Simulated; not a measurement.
## Single-point calculation, with input and output: CH4BFOS

CH4BFOS, SMILES OBC(F)S, computed with RKS PBE/aug-pcseg-2.

Some settings of this run were made unusual or wrong on purpose. The geometry comes from this level: PBE0-D4/def2-TZVP.

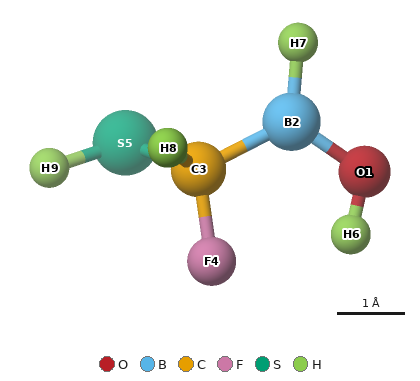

**Figure 1.** The structure (ball-and-stick view, seen at a tilt; atoms are numbered from 1 in the order of the input).

Input file
```yaml
crystal:
  periodic: [false, false, false]
  atoms:
    - {symbol: O, position_ang: [0.362785, 1.124364, -1.681254]}
    - {symbol: B, position_ang: [0.724685, 0.741924, -0.449276]}
    - {symbol: C, position_ang: [-0.038318, -0.473373, 0.232506]}
    - {symbol: F, position_ang: [-0.944768, -1.027514, -0.683238]}
    - {symbol: S, position_ang: [-0.860619, 0.085951, 1.720341]}
    - {symbol: H, position_ang: [-0.364414, 0.586212, -2.020680]}
    - {symbol: H, position_ang: [1.617500, 1.311183, 0.102111]}
    - {symbol: H, position_ang: [0.662284, -1.270738, 0.498047]}
    - {symbol: H, position_ang: [-1.070734, -1.124409, 2.264343]}
basis:
  gaussian: {orbitals: aug-pcseg-2, final_grid: {core_spheres: 1, valence_spheres: 1, degree: 3}}
hamiltonian: {xc: {name: PBE}}
```

Hardware: 2 threads of Arm Neoverse V2, 23 GiB of memory available, shared host.

Run as:
```bash
dft run in.yaml --threads 2 --pin off --events-out ev --progress --plain --max-ram 4352MiB
```

The program's output
```
Functional definition: PBE
  name "PBE"
  cite "Perdew, Burke & Ernzerhof, Phys. Rev. Lett. 77, 3865 (1996) doi:10.1103/PhysRevLett.77.3865"
  parent pbe
  parameter kappa = 0.804
  parameter beta = 0.06672455060314922
  exchange = pbe_x(kappa = kappa, mu = beta*pi^2/3)
  correlation = pbe_c(beta = beta)
1364 factors; their error is unknown
mean field evaluation 1: about -17361.1344 eV, gradient 6.9e1 eV
mean field evaluation 2: about -17333.4035 eV, gradient 1.3e2 eV
mean field evaluation 4: about -17370.0838 eV, gradient 1.3e1 eV
mean field evaluation 8: about -17336.1194 eV, gradient 2.9e2 eV
mean field evaluation 16: about -17637.7393 eV, gradient 3.3e1 eV
mean field evaluation 32: about -17688.0411 eV, gradient 1.3e-1 eV
a density is far from that of the atoms, so the factors are made again for it
3028 factors; integrals over basis functions are off by at most 4.7e-4 eV
mean field -17687.40660048 eV, -650.0002036127 hartree, gradient 2.3e-5 eV, S^2 0.000000; 0 other end points of the search recorded, 0 dependent functions left out
reference -17687.40661055 eV, -650.0002039828 hartree; 24, 24 occupied and 302, 302 virtual orbitals, 3028 factors
Total energy: -17687.40661055 eV, -650.0002039828 hartree
```

What the run reported

```json
{"quantity": "outcome", "value": "converged"}
{"quantity": "total energy", "value": "−17687.4066 eV"}
{"quantity": "SCF solution under orbital rotations", "value": "stable"}
{"quantity": "wall time", "value": "37 s (CPU time 70 s)"}
{"quantity": "peak memory", "value": "1.9 GiB"}
```

What went wrong

A setting was made wrong on purpose: grid. The program still converged; that alone doesn't make its numbers results for the intended system.
